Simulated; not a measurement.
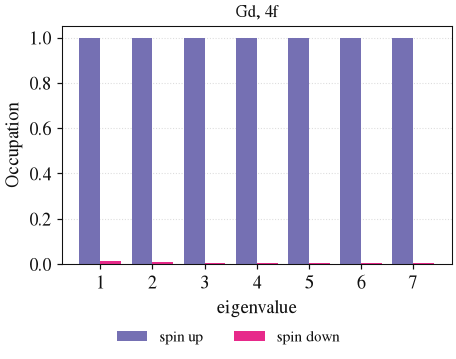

Eigenvalues of the local occupation matrix of the f shell (Löwdin-orthogonalised atomic projectors).

System: GdTaO4, space group P2/c (No. 13), 12 atoms in the cell, GdTaO4 type.

```xyz
12
Lattice="5.1677 0.0000 0.6069 0.0000 5.5885 0.0000 0.0009 0.0000 5.3944" Properties=species:S:1:pos:R:3 pbc="T T T"
Gd    2.5841    1.3035    1.6520
Gd    2.5846    4.2851    4.3493
Ta    0.0002    3.8533    1.3486
Ta    0.0007    1.7353    4.0458
O     1.1770    3.1591    2.8100
O     3.9912    3.1591    0.4940
O     3.9917    2.4295    3.1913
O     1.1775    2.4295    5.5073
O     1.2789    5.0796    0.7186
O     3.8893    5.0796    2.5855
O     3.8898    0.5090    5.2827
O     1.2794    0.5090    3.4158
```

Method: DFT PBE+U, scalar-relativistic, plane waves, PAW, Ueff = 6 eV on Gd f, spin-polarised, 4×4×4 k mesh, 420 eV cutoff.

Q: How many states of the shell are filled, counting eigenvalues over 0.6?

A: Counting eigenvalues over 0.6 as filled, Gd has 7 filled f states (f⁷), 7 up and 0 down; the eigenvalues sum to 7.0.

The k mesh is coarse for this system. Spin-orbit coupling is left out, which matters for Ta and Gd. Open shells can settle in several states, and this one need not be the lowest.

The PBE+U single point behind this (12 atoms in its input) took 22 s of wall time on 4 threads of Arm Neoverse V2, with a peak memory of 1.1 GiB. Launch command: `dft run input.yaml --threads 4 --pin off --max-ram 8192MiB --backend cpu --events-out ev --progress --plain --runs-dir out`. The host was shared with other jobs. The program was a development build.
